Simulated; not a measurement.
# Strain and the band edges of Al2O3

Wanted: volume and shear deformation potentials of Al2O3, with elastic constants from the same runs. The cell was relaxed beforehand at this level; its volume lies 1.2 % over that of the starting entry.

Method: DFT PBEsol, scalar-relativistic, plane waves, PAW; PAW set soft_1.

## (1) Starting point

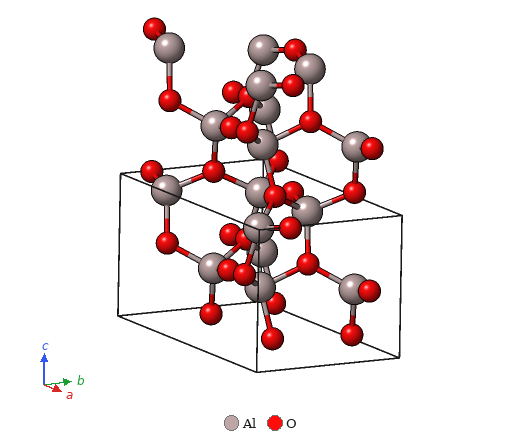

The cell as given, slightly off an axis (aluminium light grey, oxygen red). 1×1×2 cells are drawn. This picture shows the conventional cell, with its axes. Some periodic images of atoms are drawn too.

## (2) Tighter thresholds

The runs that follow take small differences, which need a base closer to rest than an ordinary relaxation gives.

input.yaml reads:

```yaml
crystal:
  lattice:
    - [4.8540841269, -2.7648528615, 0.0]
    - [4.8540841269, 2.7648528615, 0.0]
    - [0.0, 0.0, 4.9407441942]
  atoms:
    - { symbol: Al, position: [0.9926541438, 0.6717391558, 0.9311941723] }
    - { symbol: Al, position: [0.3282608442, 0.0073458562, 0.9311941723] }
    - { symbol: Al, position: [0.6717391558, 0.9926541438, 0.4311941723] }
    - { symbol: Al, position: [0.0073458562, 0.3282608442, 0.4311941723] }
    - { symbol: O, position: [0.7811494034, 0.2188505966, 0.4913597515] }
    - { symbol: O, position: [0.8984453419, 0.658823482, 0.5869959519] }
    - { symbol: O, position: [0.341176518, 0.1015546581, 0.5869959519] }
    - { symbol: O, position: [0.658823482, 0.8984453419, 0.0869959519] }
    - { symbol: O, position: [0.1015546581, 0.341176518, 0.0869959519] }
    - { symbol: O, position: [0.2188505966, 0.7811494034, 0.9913597515] }
kpoints:
  mp_grid: { grid: [4, 4, 4] }
hamiltonian:
  xc: pbesol
  pseudopotentials: { kind: paw, paw: { folder: soft_1 }, xc_functional: pbe }
scf:
  occupations: { method: fixed }
output:
  forces: true
  stress: true
  eigenvalues: true
basis:
  ecutwfc: 600.0
relax:
  adjacent_minimum: "off"
  f_tol: 0.001
  max_steps: 60
  cell: { stress_tol: 0.01 }
```

Run with:

```
> dft run input.yaml --threads 8 --pin off --max-ram 16384MiB --backend cpu --events-out ev --progress --plain --runs-dir out
```

Numbers of over 12 decimals in the logs are rounded to 6 here.

The log of the run:

```text
Engine: dft, aarch64-unknown-linux-gnu
Pseudopotentials: kind: paw
Pseudopotential: Al, paw, valence charge 3, recommended cutoff 420 eV (normal), soft_1/Al.paw
Pseudopotential: O, paw, valence charge 6, recommended cutoff 420 eV (normal), soft_1/O.paw
Functional definition: PBEsol
  exchange = pbesol_x
  correlation = pbesol_c
Crystal: 10 atoms, lattice volume = 132.618 Å³
[...]
- { symbol: Al, position: [0.671764, 0.992631, 0.431201] }
    - { symbol: Al, position: [0.0073692, 0.328236, 0.431201] }
    - { symbol: O, position: [0.781165, 0.218835, 0.491358] }
    - { symbol: O, position: [0.898465, 0.658808, 0.586991] }
    - { symbol: O, position: [0.341192, 0.101535, 0.586991] }
    - { symbol: O, position: [0.658808, 0.898465, 0.086991] }
    - { symbol: O, position: [0.101535, 0.341192, 0.086991] }
    - { symbol: O, position: [0.218835, 0.781165, 0.991358] }
[key lines of the parts left out:]
SCF converged after 5 iterations
Free energy (F): -5477.571626 eV
Fermi energy:    2.482298 eV
P = ⅓ Tr σ = 0.0000 GPa (0.000 kbar)
```

It took 6.1 s on 8 threads of Arm Neoverse V2, shared host; peak memory 0.68 GiB; 45 s of CPU time.

Little changed from the start: no atom moved by 0.005 Å and no cell edge by 0.1 %.

A gap read on the k-mesh alone can miss the band edges.

Numbers from this step:

* free energy: -5477.5716 eV
* pressure: 2.28e-5 GPa
* energy per atom: -547.7572 eV
* volume per atom: 13.26 Å³/atom
* VBM k: 0, 0, 0
* CBM k: 0, 0, 0
* gap on the ground-state mesh: 4.175 eV
* direct gap on the ground-state mesh: 4.175 eV

## (3) Effective masses

The curvature is taken from levels at small steps around each extremum, in 13 directions and at two step lengths.

input.yaml reads:

```yaml
crystal:
  lattice:
    - [4.8539578479, -2.7651021097, 0.0]
    - [4.8539578479, 2.7651021097, 0.0]
    - [0.0, 0.0, 4.9405372937]
  atoms:
    - { symbol: Al, position: [0.9926308012, 0.6717638078, 0.9312005677] }
    - { symbol: Al, position: [0.3282361922, 0.0073691988, 0.9312005677] }
    - { symbol: Al, position: [0.6717638078, 0.9926308012, 0.4312005677] }
    - { symbol: Al, position: [0.0073691988, 0.3282361922, 0.4312005677] }
    - { symbol: O, position: [0.7811646646, 0.2188353354, 0.491357684] }
    - { symbol: O, position: [0.898464699, 0.6588077272, 0.5869905903] }
    - { symbol: O, position: [0.3411922728, 0.101535301, 0.5869905903] }
    - { symbol: O, position: [0.6588077272, 0.898464699, 0.0869905903] }
    - { symbol: O, position: [0.101535301, 0.3411922728, 0.0869905903] }
    - { symbol: O, position: [0.2188353354, 0.7811646646, 0.991357684] }
kpoints:
  mp_grid: { grid: [4, 4, 4] }
hamiltonian:
  xc: pbesol
  pseudopotentials: { kind: paw, paw: { folder: soft_1 }, xc_functional: pbe }
scf:
  occupations: { method: gaussian, width: 0.01 }
  n_extra_bands: 16
output:
  eigenvalues: true
  eigenstates:
    kpoints:
      - [0.0, 0.0, 0.0]
      - [0.006180251, 0.006180251, 0.0]
      - [-0.003520637, 0.003520637, 0.0]
      - [0.0, 0.0, 0.006290487]
      - [0.001880631, 0.006859564, 0.0]
      - [0.006859564, 0.001880631, 0.0]
      - [0.004370097, 0.004370097, 0.004448046]
      - [0.004370097, 0.004370097, -0.004448046]
      [... 151 more points cut here ...]
basis:
  ecutwfc: 600.0
checkpoint:
  read: start.run
  write: ck
  compress: false
  write_wavefunctions: false
  write_every: 100000
```

The log of the run:

```text
Warning: checkpoint.read: basis.xc_grid differs: saved 2, current 1 (points along each axis for each point of the dense box; where the key is left out runs that use forces, runs that use the stress, dielectric runs by a finite field, finite-displacement phonons, runs of phonons.displacement_patterns under a GGA or a meta-GGA, phonons by method: dfpt, dielectric runs by the response, runs on support functions, runs on [...]
[...]
--- Band table (eV; the first three rows and the last of 21) ---
  k-point 0: bands = [... 20 lower, 1.6139, 2.0087, 2.4302, 2.4823, 6.6573, 10.9490, 11.1213, 11.4450, ... 12 higher]
  k-point 1: bands = [... 20 lower, 1.8239, 1.9974, 2.3959, 2.4198, 7.4618, 10.5907, 10.8644, 11.1124, ... 12 higher]
  k-point 2: bands = [... 20 lower, 2.0343, 2.0343, 2.3377, 2.3377, 9.0725, 9.0725, 10.4777, 10.4777, ... 12 higher]
  k-point 20: bands = [... 20 lower, 1.7398, 1.7398, 2.2422, 2.2422, 10.0270, 10.0270, 10.4570, 10.4570, ... 12 higher]
[key lines of the parts left out:]
SCF converged after 3 iterations
Free energy (F): -5477.571808 eV
Fermi energy:    4.569813 eV
```

Elapsed: 16 s, on 8 threads; peak memory 1.1 GiB.

Numbers from this step:

```yaml
free_energy: -5477.5718 eV
gap: 4.175 eV
least_direct_gap_at_the_extrema: 4.175 eV
```

Principal masses from central differences at 0.008 and 0.03 1/Å; none where several bands meet, where no mass tensor could be fitted or where the gap at the point is too small for a parabola. Band extrema:

| band | point | k1 | k2 | k3 | valleys in the zone | degeneracy | E - E_VBM (eV) | direct gap there (eV) | m1 (m_e) | m2 (m_e) | m3 (m_e) | DOS mass of one valley (m_e) | conductivity mass (m_e) | non-parabolicity (1/eV) |
| --- | --- | --- | --- | --- | --- | --- | --- | --- | --- | --- | --- | --- | --- | --- |
| conduction | Γ | 0 | 0 | 0 | 1 | 1 | 4.175 | 4.175 | 0.411 | 0.438 | 0.484 | 0.443 | 0.442 | - |
| valence | Γ | 0 | 0 | 0 | 1 | 1 | 0 | 4.175 | 4.79 | 5.67 | 26.6 | 8.97 | 7.1 | - |
| valence | (0.08,-0.08,0.15) | 0.0824 | -0.0824 | 0.151 | 4 | 1 | -0.0038 | 4.758 | 2.49 | 2.63 | 33.8 | 6.05 | 3.69 | - |

The refined gap is 4.175 eV, within a few meV of the value on the ground-state mesh.

## (4) Strained cell: uniform, +0.5 %

Uniform scaling of the cell gives the volume potentials and the stiffness against it.

The cell differs from the one that the last finished run ended in (a 5.586 → 5.614 Å, b 5.586 → 5.614 Å, c 4.941 → 4.965 Å).

input.yaml reads:

```yaml
crystal:
  lattice:
    - [4.8782276371, -2.7789276202, 0.0]
    - [4.8782276371, 2.7789276202, 0.0]
    - [0.0, 0.0, 4.9652399801]
  atoms:
    - { symbol: Al, position: [0.9926308012, 0.6717638078, 0.9312005677] }
    - { symbol: Al, position: [0.3282361922, 0.0073691988, 0.9312005677] }
    - { symbol: Al, position: [0.6717638078, 0.9926308012, 0.4312005677] }
    - { symbol: Al, position: [0.0073691988, 0.3282361922, 0.4312005677] }
    - { symbol: O, position: [0.7811646646, 0.2188353354, 0.491357684] }
    - { symbol: O, position: [0.898464699, 0.6588077272, 0.5869905903] }
    - { symbol: O, position: [0.3411922728, 0.101535301, 0.5869905903] }
    - { symbol: O, position: [0.6588077272, 0.898464699, 0.0869905903] }
    - { symbol: O, position: [0.101535301, 0.3411922728, 0.0869905903] }
    - { symbol: O, position: [0.2188353354, 0.7811646646, 0.991357684] }
kpoints:
  mp_grid: { grid: [4, 4, 4] }
hamiltonian:
  xc: pbesol
  pseudopotentials: { kind: paw, paw: { folder: soft_1 }, xc_functional: pbe }
scf:
  occupations: { method: gaussian, width: 0.01 }
  n_extra_bands: 10
output:
  forces: true
  stress: true
  eigenvalues: true
  eigenstates: { kpoints: [[0.0, 0.0, 0.0], [0.0, 0.0, 0.0]] }
  write_potential: true
  volumetric_format: npy
basis:
  ecutwfc: 600.0
relax:
  adjacent_minimum: "off"
  f_tol: 0.002
  max_steps: 30
```

The log of the run:

```text
[...]
- { symbol: Al, position: [0.672500, 0.990896, 0.431888] }
    - { symbol: Al, position: [0.00910383, 0.327500, 0.431888] }
    - { symbol: O, position: [0.787282, 0.212718, 0.485824] }
    - { symbol: O, position: [0.895800, 0.657719, 0.589070] }
    - { symbol: O, position: [0.342281, 0.104200, 0.589070] }
    - { symbol: O, position: [0.657719, 0.895800, 0.089070] }
    - { symbol: O, position: [0.104200, 0.342281, 0.089070] }
    - { symbol: O, position: [0.212718, 0.787282, 0.985824] }
[key lines of the parts left out:]
SCF converged after 5 iterations
Free energy (F): -5477.563118 eV
Fermi energy:    4.427487 eV
P = ⅓ Tr σ = -1.3727 GPa (-13.727 kbar)
```

Wall time 9.8 s (8 threads); peak memory 0.7 GiB; 73 s of CPU time.

The steps of the relaxation:

| step | energy less that of the first step (eV) | largest force component (eV/Å) |
| --- | --- | --- |
| 1 | 0.0000 | 0.0870 |
| 2 | -0.0020 | 0.0727 |
| 3 | -0.0048 | 0.0302 |
| 4 | -0.0041 | 0.0946 |
| 5 | -0.0053 | 0.0059 |
| 6 | -0.0053 | 0.0001 |

Relaxation step 4 was tried and not accepted.

The run keeps the 4 symmetry operations that it works with, so distortions that break them were not tested.

The atoms that moved most (Å):

| atom | dx | dy | dz | length |
| --- | --- | --- | --- | --- |
| O5 | 0.000 | -0.034 | -0.027 | 0.044 |
| O10 | 0.000 | 0.034 | -0.027 | 0.044 |
| O6 | -0.018 | 0.004 | 0.010 | 0.021 |
| O7 | 0.018 | 0.004 | 0.010 | 0.021 |
| O8 | -0.018 | -0.004 | 0.010 | 0.021 |
| O9 | 0.018 | -0.004 | 0.010 | 0.021 |
| Al1 | -0.005 | 0.007 | 0.003 | 0.009 |
| Al3 | -0.005 | -0.007 | 0.003 | 0.009 |

The relaxed structure:

```xyz
10
Lattice="4.8782 -2.7789 0.0000 4.8782 2.7789 0.0000 0.0000 0.0000 4.9652" Properties=species:S:1:pos:R:3 pbc="T T T"
Al    8.1144   -0.8848    4.6270
Al    1.6420   -0.8848    4.6270
Al    8.1144    0.8848    2.1444
Al    1.6420    0.8848    2.1444
O     4.8782   -1.5967    2.4122
O     7.5784   -0.6616    2.9249
O     2.1780   -0.6616    2.9249
O     7.5784    0.6616    0.4423
O     2.1780    0.6616    0.4423
O     4.8782    1.5967    4.8949
```

From the run's Fermi level; bands 1 to 24 are filled. Levels at the listed points:

| k1 | k2 | k3 | band 22 (eV) | band 23 (eV) | band 24 (eV) | band 25 (eV) | band 26 (eV) | band 27 (eV) |
| --- | --- | --- | --- | --- | --- | --- | --- | --- |
| 0 | 0 | 0 | -2.524 | -2.075 | -2.051 | 2.051 | 6.379 | 6.452 |
| 0 | 0 | 0 | -2.524 | -2.075 | -2.051 | 2.051 | 6.379 | 6.452 |

The pressure is -1.37 GPa.

From the first step to the last the energy fell by 0.005 eV, and the largest move was 0.044 Å (O5 and 1 other atom alike).

## (5) Strained cell: uniform, -0.5 %

The same strain reversed: the difference of the two runs gives the linear term.

The cell differs from the one that the last finished run ended in (a 5.614 → 5.558 Å, b 5.614 → 5.558 Å, c 4.965 → 4.916 Å).

Edit input.yaml of step 4 so:

```diff
@@ -2,5 +2,5 @@
   lattice:
-    - [4.8782276371, -2.7789276202, 0.0]
-    - [4.8782276371, 2.7789276202, 0.0]
-    - [0.0, 0.0, 4.9652399801]
+    - [4.8296880587, -2.7512765991, 0.0]
+    - [4.8296880587, 2.7512765991, 0.0]
+    - [0.0, 0.0, 4.9158346072]
   atoms:
```

The log of the run:

```text
[...]
Crystal: 10 atoms, lattice volume = 130.641 Å³
Basis set: ecut = 600 eV, 4359 PW (Γ), exchange–correlation on 90×90×80 points (8 copies of the dense FFT grid, shifted against one another)
Bands: 34, of which v1, the nominal top of the filled ones, is band 24 counted from 1 (23 counted from 0)
Symmetry: 4 space group operations
[...]
- { symbol: Al, position: [0.671060, 0.994525, 0.430515] }
    - { symbol: Al, position: [0.00547523, 0.328940, 0.430515] }
    - { symbol: O, position: [0.774815, 0.225185, 0.497347] }
    - { symbol: O, position: [0.901613, 0.659911, 0.584681] }
    - { symbol: O, position: [0.340089, 0.098387, 0.584681] }
    - { symbol: O, position: [0.659911, 0.901613, 0.084681] }
    - { symbol: O, position: [0.098387, 0.340089, 0.084681] }
    - { symbol: O, position: [0.225185, 0.774815, 0.997347] }
[key lines of the parts left out:]
SCF converged after 2 iterations
Free energy (F): -5477.563586 eV
Fermi energy:    4.711639 eV
P = ⅓ Tr σ = 1.2866 GPa (12.866 kbar)
```

Elapsed: 10 s, on 8 threads; peak memory 0.68 GiB.

Relaxation path:

| step | energy less that of the first step (eV) | largest force component (eV/Å) |
| --- | --- | --- |
| 1 | 0.0000 | 0.0916 |
| 2 | -0.0020 | 0.0790 |
| 3 | -0.0053 | 0.0601 |
| 4 | -0.0029 | 0.2274 |
| 5 | -0.0061 | 0.0126 |
| 6 | -0.0062 | 0.0015 |
| 7 | -0.0062 | 0.0015 |

Relaxation step 4 was tried and not accepted.

Forces are held to the 4 operations that the run works with; a distortion that breaks them can't arise in this run.

The atoms that moved most (Å):

| atom | dx | dy | dz | length |
| --- | --- | --- | --- | --- |
| O5 | 0.000 | 0.035 | 0.029 | 0.046 |
| O10 | 0.000 | -0.035 | 0.029 | 0.046 |
| O8 | 0.021 | 0.006 | -0.011 | 0.024 |
| O6 | 0.021 | -0.006 | -0.011 | 0.024 |
| O9 | -0.021 | 0.006 | -0.011 | 0.024 |
| O7 | -0.021 | -0.006 | -0.011 | 0.024 |
| Al4 | -0.006 | 0.007 | -0.003 | 0.010 |
| Al2 | -0.006 | -0.007 | -0.003 | 0.010 |

The relaxed structure:

```cif
data_structure
_symmetry_space_group_name_H-M 'P 1'
_symmetry_Int_Tables_number 1
_cell_length_a 5.5584
_cell_length_b 5.5584
_cell_length_c 4.9158
_cell_angle_alpha 90.000
_cell_angle_beta 90.000
_cell_angle_gamma 59.337
_cell_volume 130.64
loop_
_atom_site_label
_atom_site_type_symbol
_atom_site_fract_x
_atom_site_fract_y
_atom_site_fract_z
_atom_site_occupancy
Al1 Al 0.99452 0.67106 0.93052 1
Al2 Al 0.32894 0.00548 0.93052 1
Al3 Al 0.67106 0.99452 0.43052 1
Al4 Al 0.00548 0.32894 0.43052 1
O5 O 0.77482 0.22518 0.49735 1
O6 O 0.90161 0.65991 0.58468 1
O7 O 0.34009 0.09839 0.58468 1
O8 O 0.65991 0.90161 0.08468 1
O9 O 0.09839 0.34009 0.08468 1
O10 O 0.22518 0.77482 0.99735 1
```

From the run's Fermi level; bands 1 to 24 are filled. Levels at the listed points:

| k1 | k2 | k3 | band 22 (eV) | band 23 (eV) | band 24 (eV) | band 25 (eV) | band 26 (eV) | band 27 (eV) |
| --- | --- | --- | --- | --- | --- | --- | --- | --- |
| 0 | 0 | 0 | -2.591 | -2.206 | -2.121 | 2.121 | 6.381 | 6.646 |
| 0 | 0 | 0 | -2.591 | -2.206 | -2.121 | 2.121 | 6.381 | 6.646 |

The pressure is 1.29 GPa.

## (6) Strained cell: along x, +0.5 %

A stretch along x gives the potentials and stresses for that axis.

The cell differs from the one that the last finished run ended in (a 5.558 → 5.607 Å, b 5.558 → 5.607 Å, c 4.916 → 4.941 Å, γ 59.3 → 59.1°).

Edit input.yaml of step 5 so:

```diff
@@ -2,5 +2,5 @@
   lattice:
-    - [4.8296880587, -2.7512765991, 0.0]
-    - [4.8296880587, 2.7512765991, 0.0]
-    - [0.0, 0.0, 4.9158346072]
+    - [4.8782276371, -2.7651021097, 0.0]
+    - [4.8782276371, 2.7651021097, 0.0]
+    - [0.0, 0.0, 4.9405372937]
   atoms:
```

The log of the run:

```text
[...]
Crystal: 10 atoms, lattice volume = 133.284 Å³
Basis set: ecut = 600 eV, 4443 PW (Γ), exchange–correlation on 90×90×80 points (8 copies of the dense FFT grid, shifted against one another)
Bands: 34, of which v1, the nominal top of the filled ones, is band 24 counted from 1 (23 counted from 0)
Symmetry: 4 space group operations
[...]
- { symbol: Al, position: [0.671764, 0.992935, 0.431641] }
    - { symbol: Al, position: [0.00706515, 0.328236, 0.431641] }
    - { symbol: O, position: [0.783100, 0.216900, 0.489085] }
    - { symbol: O, position: [0.897574, 0.658584, 0.587686] }
    - { symbol: O, position: [0.341416, 0.102426, 0.587686] }
    - { symbol: O, position: [0.658584, 0.897574, 0.087686] }
    - { symbol: O, position: [0.102426, 0.341416, 0.087686] }
    - { symbol: O, position: [0.216900, 0.783100, 0.989085] }
[key lines of the parts left out:]
SCF converged after 6 iterations
Free energy (F): -5477.569357 eV
Fermi energy:    4.519829 eV
P = ⅓ Tr σ = -0.5603 GPa (-5.603 kbar)
```

Elapsed: 7.7 s, on 8 threads; peak memory 0.7 GiB.

Relaxation path:

| step | energy less that of the first step (eV) | largest force component (eV/Å) |
| --- | --- | --- |
| 1 | 0.0000 | 0.1629 |
| 2 | -0.0011 | 0.0902 |
| 3 | -0.0019 | 0.0178 |
| 4 | -0.0021 | 0.0104 |
| 5 | -0.0022 | 0.0007 |

The run keeps the 4 symmetry operations that it works with, so distortions that break them were not tested.

The atoms that moved most (Å):

| atom | dx | dy | dz | length |
| --- | --- | --- | --- | --- |
| O10 | 0.000 | 0.011 | -0.011 | 0.016 |
| O5 | 0.000 | -0.011 | -0.011 | 0.016 |
| O7 | 0.005 | 0.002 | 0.003 | 0.007 |
| O6 | -0.005 | 0.002 | 0.003 | 0.007 |
| O9 | 0.005 | -0.002 | 0.003 | 0.007 |
| O8 | -0.005 | -0.002 | 0.003 | 0.007 |

Final coordinates:

```xyz
10
Lattice="4.8782 -2.7651 0.0000 4.8782 2.7651 0.0000 0.0000 0.0000 4.9405" Properties=species:S:1:pos:R:3 pbc="T T T"
Al    8.1208   -0.8881    4.6028
Al    1.6357   -0.8881    4.6028
Al    8.1208    0.8881    2.1325
Al    1.6357    0.8881    2.1325
O     4.8782   -1.5656    2.4163
O     7.5913   -0.6608    2.9035
O     2.1652   -0.6608    2.9035
O     7.5913    0.6608    0.4332
O     2.1652    0.6608    0.4332
O     4.8782    1.5656    4.8866
```

From the run's Fermi level; bands 1 to 24 are filled. Levels at the listed points:

| k1 | k2 | k3 | band 22 (eV) | band 23 (eV) | band 24 (eV) | band 25 (eV) | band 26 (eV) | band 27 (eV) |
| --- | --- | --- | --- | --- | --- | --- | --- | --- |
| 0 | 0 | 0 | -2.549 | -2.119 | -2.077 | 2.077 | 6.365 | 6.511 |
| 0 | 0 | 0 | -2.549 | -2.119 | -2.077 | 2.077 | 6.365 | 6.511 |

The relaxation ends 0.2 meV an atom lower, with a largest force component of 6.7e-4 eV/Å.

(Continued in part 2 of 2.)

[Launcher and loader lines and one remark on files are left out of these logs.]

[Logs are printed without paths, hosts, clocks, repeated set-up lines and the standing remarks that a program may print on its own settings, such as how far it seeks lower states.]

[Hosts, paths, dates, database ids (printed as entryN), source tags and the programs' standing remarks are cut or masked in the printed files.]
